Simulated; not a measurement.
## Quasiparticle gap of SiO2 (Ima2)

Wanted: the gap of SiO2 (Ima2) with a many-body correction, and the time that it takes.

Main program and level: unnamed code; LDA, then G0W0 on it, plane waves, PAW.

### 1. Set-up

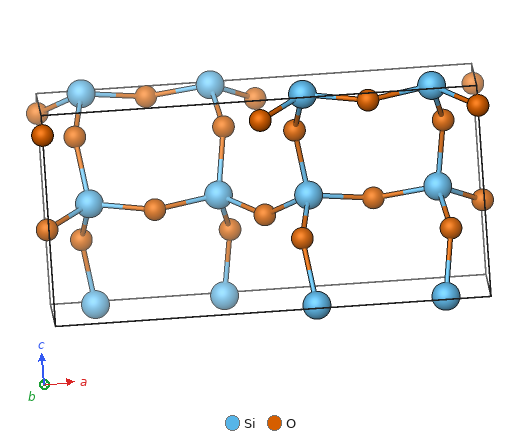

Start, viewed slightly off an axis; silicon blue, oxygen orange. This picture shows the conventional cell, with its axes. Bonds to atoms that aren't drawn are left out. Some periodic images of atoms are drawn too.

As a file:

```cif
data_structure
_symmetry_space_group_name_H-M 'P 1'
_symmetry_Int_Tables_number 1
_cell_length_a 6.9333
_cell_length_b 6.9333
_cell_length_c 6.9333
_cell_angle_alpha 85.080
_cell_angle_beta 109.956
_cell_angle_gamma 138.114
_cell_volume 201.50
loop_
_atom_site_label
_atom_site_type_symbol
_atom_site_fract_x
_atom_site_fract_y
_atom_site_fract_z
_atom_site_occupancy
Si1 Si 0.85660 0.60183 0.45843 1
Si2 Si 0.14340 0.39817 0.54157 1
Si3 Si 0.85660 0.89817 0.75477 1
Si4 Si 0.14340 0.10183 0.24523 1
O5 O 0.87536 0.76410 0.26992 1
O6 O 0.49418 0.60544 0.73008 1
O7 O 0.87536 0.10544 0.61126 1
O8 O 0.49418 0.26410 0.38874 1
O9 O 0.96610 0.79157 0.67453 1
O10 O 0.11704 0.29157 0.32547 1
O11 O 0.09431 0.59431 0.50000 1
O12 O 0.09431 0.09431 0.00000 1
```

The cell and positions come from the Crystallography Open Database and are kept as given unless a step says otherwise.

The logs state that the PAW files were generated under PBE.

### 2. The LDA band structure

Levels along a band path and on the mesh show where this functional puts the band edges.

This step: DFT, LDA, plane waves, PAW; PAW set soft_1.

File input.yaml:

```yaml
crystal:
  lattice:
    - [-5.1085, 3.97895, 2.47825]
    - [5.1085, -3.97895, 2.47825]
    - [5.1085, 3.97895, -2.47825]
  atoms:
    - { symbol: Si, position: [0.8566, 0.60183, 0.45843] }
    - { symbol: Si, position: [0.1434, 0.39817, 0.54157] }
    - { symbol: Si, position: [0.8566, 0.89817, 0.75477] }
    - { symbol: Si, position: [0.1434, 0.10183, 0.24523] }
    - { symbol: O, position: [0.87536, 0.7641, 0.26992] }
    - { symbol: O, position: [0.49418, 0.60544, 0.73008] }
    - { symbol: O, position: [0.87536, 0.10544, 0.61126] }
    - { symbol: O, position: [0.49418, 0.2641, 0.38874] }
    - { symbol: O, position: [0.9661, 0.79157, 0.67453] }
    - { symbol: O, position: [0.11704, 0.29157, 0.32547] }
    - { symbol: O, position: [0.09431, 0.59431, 0.5] }
    - { symbol: O, position: [0.09431, 0.09431, 0.0] }
kpoints:
  mp_grid: { grid: [6, 6, 6] }
  band_path:
    path:
      - [[0.0, 0.0, 0.0], [0.5, -0.5, -0.5], [0.59833332, -0.59833332, -0.40166668]]
      - [[0.40166668, -0.40166668, 0.40166668], [0.0, 0.0, 0.0], [-0.30883604, -0.30883604, 0.30883604]]
      - [[0.30883604, -0.69116396, -0.30883604], [0.5, -0.5, -0.5]]
      - [[0.0, 0.0, 0.0], [0.0, -0.5, 0.0], [0.25, -0.75, 0.25], [0.0, -0.5, 0.5], [0.0, 0.0, 0.0], [0.5, -0.5, 0.0], [0.25, -0.75, 0.25]]
    npoints: 10
hamiltonian:
  xc: lda
  pseudopotentials: { kind: paw, paw: { folder: soft_1 }, xc_functional: pbe }
scf:
  occupations: { method: fermi_dirac, width: 0.02 }
  n_extra_bands: 8
output:
  eigenvalues: true
  forces: true
  stress: true
  write_density: true
  write_potential: true
  elf: true
  volumetric_format: npy
```

Started as:

```
$ dft run input.yaml --threads 3 --pin off --max-ram 92160MiB --backend cuda --events-out ev --progress --plain --runs-dir out --devices 1 --max-vram 13GiB
```

Numbers of over 12 decimals in the logs are rounded to 6 here.

What it wrote:

```text
scf.n_extra_bands = 8 over 32 filled bands (N_el = 64.0): the run solves 40 bands
GPUs: using 1 of 1 available (devices: 1).
Engine: dft, x86_64-unknown-linux-gnu
Pseudopotentials: kind: paw
Pseudopotential: Si, paw, valence charge 4, recommended cutoff 420 eV (normal), soft_1/Si.paw
Pseudopotential: O, paw, valence charge 6, recommended cutoff 420 eV (normal), soft_1/O.paw
Functional definition: SPW92
  exchange = slater_x
  correlation = pw_c
device memory: the entry about to start is reckoned to put 4.8 GiB on a device that reports 41.2 GiB free (of which the cap on the GPU budget leaves the run 13.0 GiB)
GPU FFT provider: cuFFT
GPU libraries: cuBLAS 13.8.2, cuFFT 12.4.0, cuSOLVER 12.3.4
Crystal: 12 atoms, lattice volume = 201.496 Å³
Basis set: ecut = 420 eV, 3965 PW (Γ)
Bands: 40, of which v1, the nominal top of the filled ones, is band 32 counted from 1 (31 counted from 0)
Symmetry: 4 space group operations
Space group: Ima2 (ITA 46), of the structure as read, at distance tolerance 5.9e-5 Å
k-points: 46 of 216 (time reversal used)
Non-local potential: Si, projectors of the file, l = 0: 2, l = 1: 2, l = 2: 1
Non-local potential: O, projectors of the file, l = 0: 2, l = 1: 2, l = 2: 1
PAW form: soft (Blöchl's): semilocal exchange-correlation on the pseudo side does not see the compensation charge
PAW frozen core: Si, regenerated for the run's functional, and the local potential with it (the file was generated under x = pbe(κ = 0.804, μ = 0.219515), c = pbe(β = 0.066725))
PAW frozen core: O, regenerated for the run's functional, and the local potential with it (the file was generated under x = pbe(κ = 0.804, μ = 0.219515), c = pbe(β = 0.066725))
PAW one-centre angular grid: Si, 110 points (default); XC on 64 Gauss nodes
PAW one-centre angular grid: O, 110 points (default); XC on 64 Gauss nodes
Initial density: superposition of atomic densities (chi_scale 0.1, normalization cell, long waves kept (reshape's long-wave potential 0.04 eV rms))
Initial wavefunctions: pseudopotential atomic-orbital guess
GPU buffer pool allocated for 110592 grid points (all kernels)
GPU transforms: local potential and band sums: pruned to the plane-wave sphere, on 48×48×48
Functional: x = slater, c = lda
SCF iter   1: F=—  HF=-6896.837674 eV  |F-HF|=—  |Δ(HF+E_count)|=         —  Δρ=1.08e-1  dr2=2.11e1  ethr=3.10e-3  ⟨swp⟩=8.5  Hψ=10050  notcnv=0
preconditioner: auto → Resta (q_TF=auto, 2.254 Å⁻¹)  ε∞=2.5  [insulator: Δε(μ)=7.283 eV  Ē_g=17.043 eV  σ=0.020 eV  W_gap=1.00  n_scr=44 (ndim 8)  ℏωp=20.9 eV  f_vac=0.247  D(μ)=0.00/eV (n_scr^D=0)  ε∞_Penn≈2.5]
SCF iter   2: F=—  HF=-6890.902711 eV  |F-HF|=—  |Δ(HF+E_count)|=    5.93e0  Δρ=3.88e-2  dr2=1.25e0  ethr=3.10e-3  ⟨swp⟩=4.1  Hψ=5538  notcnv=0  defer=103
SCF iter   3: F=—  HF=-6890.623168 eV  |F-HF|=—  |Δ(HF+E_count)|=   2.80e-1  Δρ=1.73e-2  dr2=3.69e-1  ethr=1.95e-3  ⟨swp⟩=3.2  Hψ=3129  notcnv=0  defer=103
SCF iter   4: F=—  HF=-6890.538425 eV  |F-HF|=—  |Δ(HF+E_count)|=   8.47e-2  Δρ=1.37e-3  dr2=5.33e-3  ethr=5.77e-4  ⟨swp⟩=4.3  Hψ=3729  notcnv=0  defer=103
SCF iter   5: F=—  HF=-6890.542610 eV  |F-HF|=—  |Δ(HF+E_count)|=   4.19e-3  Δρ=1.08e-3  dr2=2.02e-3  ethr=8.33e-6  ⟨swp⟩=3.2  Hψ=3557  notcnv=0  defer=104
SCF iter   6: F=—  HF=-6890.542812 eV  |F-HF|=—  |Δ(HF+E_count)|=   2.02e-4  Δρ=3.79e-4  dr2=3.02e-4  ethr=3.16e-6  ⟨swp⟩=2.2  Hψ=3277  notcnv=0  defer=104
SCF iter   7: F=—  HF=-6890.543100 eV  |F-HF|=—  |Δ(HF+E_count)|=   2.88e-4  Δρ=6.71e-5  dr2=1.82e-5  ethr=4.72e-7  ⟨swp⟩=2.3  Hψ=3007  notcnv=0  defer=104
SCF iter   8: F=—  HF=-6890.543403 eV  |F-HF|=—  |Δ(HF+E_count)|=   3.03e-4  Δρ=2.02e-5  dr2=9.34e-7  ethr=2.85e-8  ⟨swp⟩=2.1  Hψ=2976  notcnv=0  defer=104
SCF iter   9: F=—  HF=-6890.543407 eV  |F-HF|=—  |Δ(HF+E_count)|=   3.08e-6  Δρ=2.05e-5  dr2=6.36e-7  ethr=1.56e-10  ⟨swp⟩=21.7  Hψ=21025  notcnv=0
SCF iter  10: F=-6890.543407 eV  HF=-6890.543407 eV  |F-HF|=3.15e-8  |Δ(HF+E_count)|=   3.54e-8  Δρ=2.01e-6  dr2=9.63e-9  ethr=1.56e-10  ⟨swp⟩=9.9  Hψ=15410  notcnv=0
SCF 1 converged in 10 iterations: F = -6890.543407 eV  dr2 = 9.63e-9
  greatest PAW one-centre occupation: 0.856 electrons in one spin orbital (limit 2), on the O atom at site 7 (counted from 0), in its partial waves of l = 0
device memory: the entry about to start is reckoned to put 3.9 GiB on a device that reports 37.5 GiB free (of which the cap on the GPU budget leaves the run 13.0 GiB)
NSCF: frozen V_eff on 114 k-points
SCF converged after 10 iterations
Free energy (F): -6890.543407 eV
Harris-Foulkes:  -6890.543407 eV  (|F-HF|=3.15e-8)
Internal energy: -6890.543407 eV  (E = F + TS)
E sigma→0 (E₀):  -6890.543407 eV
Fermi energy:    2.435342 eV
--- Per-component energies (eV) ---
  E_band       = -459.171598
  E_kinetic    = 1543.939014
  E_local      = -5680.254018  (includes V_loc(G=0)·N_el)
  E_nonlocal   = 527.872718
  E_hartree    = 2222.405232
  E_xc         = -789.609186
  E_vxc        = -919.859247  (∫ρ·V_xc dr)
  E_paw        = -3163.715791  (= ΣΔE_a)
  E_vpaw       = -375.687015  (= ΣTr[D̂ρ^β])
  E_aug_tail   = 0.006818  (compensation charges beyond the density's cutoff)
  E_ewald      = -1552.300889
  E_core_change = 1.112695  (= ΣΔE_core)
  E_smearing   = -0.000000  (= −TS)
  E_closure    = -0.000000  (closes the sum)
  Σ components = -6890.543407   (vs F -6890.543407, Δ=0.00e0)
--- Forces (eV/Å), atoms counted from 1 ---
  atom   1  Si    -0.13721164     0.09687398    -0.01410207
  atom   2  Si     0.13721164    -0.09687398    -0.01410207
  atom   3  Si     0.13721164     0.09687398    -0.01410207
  atom   4  Si    -0.13721164    -0.09687398    -0.01410207
  atom   5  O      0.03378806     0.21585563     0.22599975
  atom   6  O     -0.03378806    -0.21585563     0.22599975
  atom   7  O     -0.03378806     0.21585563     0.22599975
  atom   8  O      0.03378806    -0.21585563     0.22599975
  atom   9  O      0.00000000    -0.07744397     0.01312299
  atom  10  O      0.00000000     0.07744397     0.01312299
  atom  11  O      0.00000000     0.00000000    -0.43692601
  atom  12  O      0.00000000     0.00000000    -0.43692601
  max |Σ_I F_I| component: 1.53e-5 eV/Å
--- Stress (GPa, compression-positive) ---
       -2.148060       0.000000       0.000000
        0.000000      -1.628555       0.000000
        0.000000       0.000000      -2.763780
  P = ⅓ Tr σ = -2.1801 GPa (-21.801 kbar)
--- Band table (eV; the first three rows and the last of 46) ---
  k-point 0: bands = [... 28 lower, -1.2637, -1.1095, -0.8447, -0.6832, 5.2285, 8.6747, 8.6932, 8.7502, ... 4 higher]
  k-point 1: bands = [... 28 lower, -1.2838, -1.0652, -0.8357, -0.6516, 5.3989, 8.1898, 8.7117, 8.7173, ... 4 higher]
  k-point 2: bands = [... 28 lower, -1.2336, -1.0426, -0.7749, -0.6030, 5.8522, 7.4440, 8.6156, 8.7068, ... 4 higher]
  k-point 45: bands = [... 28 lower, -1.3955, -0.9810, -0.5105, -0.4875, 7.0862, 7.1689, 7.8615, 8.0395, ... 4 higher]
```

Elapsed: 18 s, on 1 × NVIDIA H100 80GB HBM3 (shared by 6 runs) with 3 threads of AMD EPYC 7R13 (Zen 3), shared host; peak memory 1.1 GiB; 12 s of CPU time.

Reading the cycles: dr2 is the Hartree energy of the density residual (eV), the measure of convergence; HF is the Harris–Foulkes estimate of the energy, which meets the free energy F at convergence.

This step gave:

| Property | Result |
| --- | --- |
| pressure | -2.180 GPa |
| filled bands | 32 |
| gap | 5.628 eV |
| valence top at | S |
| conduction bottom at | Γ |
| least direct gap | 5.912 eV |

Over mesh and path the gap is 5.628 eV, from k = (0.000, -0.500, 0.500) to k = Γ. The least direct gap found is 5.912 eV, at k = Γ.

Electronic bands along the path, in eV, zero at the top of the highest nominally filled band:

```csv
point,band 29,band 30,band 31,band 32,band 33,band 34,band 35,band 36
Γ,-0.86,-0.71,-0.45,-0.28,5.63,9.07,9.09,9.15
X,-1.00,-0.58,-0.11,-0.09,7.49,7.57,8.26,8.44
U2,-0.89,-0.61,-0.19,-0.08,7.43,7.59,7.89,8.89
jump to Y0,-0.89,-0.61,-0.19,-0.08,7.43,7.59,7.89,8.89
Γ,-0.86,-0.71,-0.45,-0.28,5.63,9.07,9.09,9.15
Λ0,-0.94,-0.89,-0.24,-0.06,8.16,8.28,8.36,8.74
jump to G2,-0.94,-0.89,-0.24,-0.06,8.16,8.28,8.36,8.74
X,-1.00,-0.58,-0.11,-0.09,7.49,7.57,8.26,8.44
jump to Γ,-0.86,-0.71,-0.45,-0.28,5.63,9.07,9.09,9.15
R,-0.90,-0.90,-0.17,-0.17,7.98,7.98,8.86,8.86
W,-0.91,-0.91,-0.17,-0.17,8.26,8.26,8.67,8.67
S,-0.93,-0.78,-0.47,0.00,7.87,8.50,8.70,8.80
Γ,-0.86,-0.71,-0.45,-0.28,5.63,9.07,9.09,9.15
T,-0.72,-0.71,-0.32,-0.19,6.69,7.31,8.99,9.09
W,-0.91,-0.91,-0.17,-0.17,8.26,8.26,8.67,8.67
```

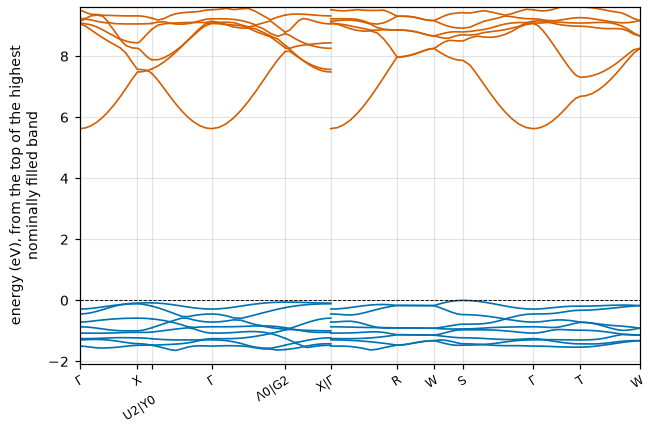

Electronic bands along the path; lines of filled and empty bands in two colours.

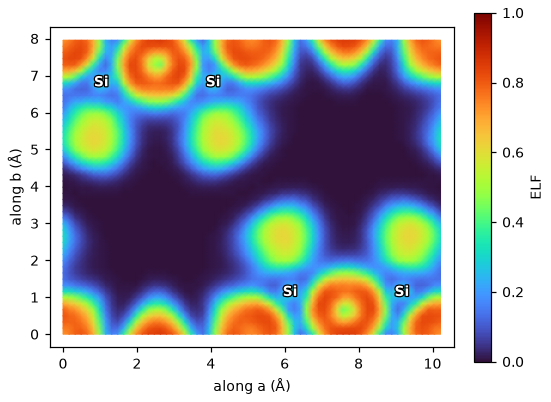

ELF in the ab plane of the conventional cell at fractional z = 0.000, with atoms of Si within 0.2 Å of it. It is the smooth field of the valence electrons, not physical close to the nuclei.

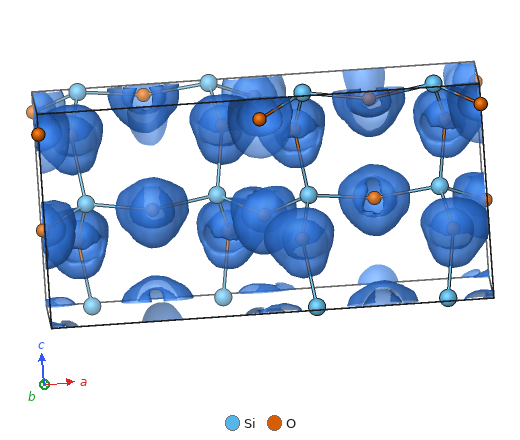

Surface of ELF = 0.78. Bonds to atoms that aren't drawn are left out.

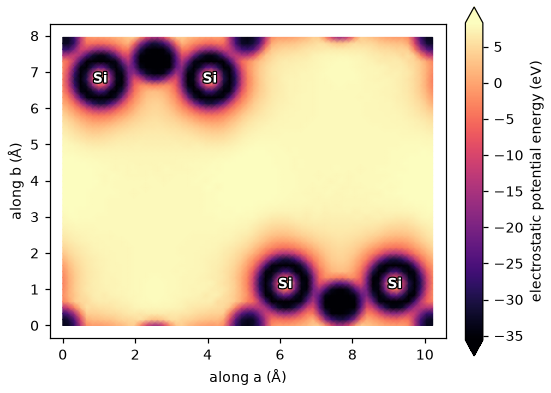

Electrostatic potential energy in the ab plane of the conventional cell at fractional z = 0.000, with atoms of Si within 0.2 Å of it. With pseudopotentials it is smooth inside the atoms' cores, unlike the true potential.

(Part 1 of 2 ends here.)

[Paths, hosts, dates, memory and timing lines, banners, echoed tables and standing remarks are left out of the program output.]

[Logs are printed without paths, hosts, clocks, repeated set-up lines and the standing remarks that a program may print on its own settings, such as how far it seeks lower states.]

[Runs of the session that timed out or met a known fault of the program may be left out.]

[Cells called generated may have been cut or substituted from an entry of the Crystallography Open Database or the Materials Project.]

[Hosts, paths, dates, database ids (printed as entryN), source tags and the programs' standing remarks are cut or masked in the printed files.]

[Where an RPA ε∞ is given, it is that of the G0W0 mesh and is not shown converged in it. Names of k-points follow the symmetry that the program found, which can be lower than the space group named. Band edges on a path are those of the sampled points; other points can move an edge, and change direct to indirect where valleys lie close.]

[Hybrid gaps are those of their k-mesh and are not shown converged in it.]
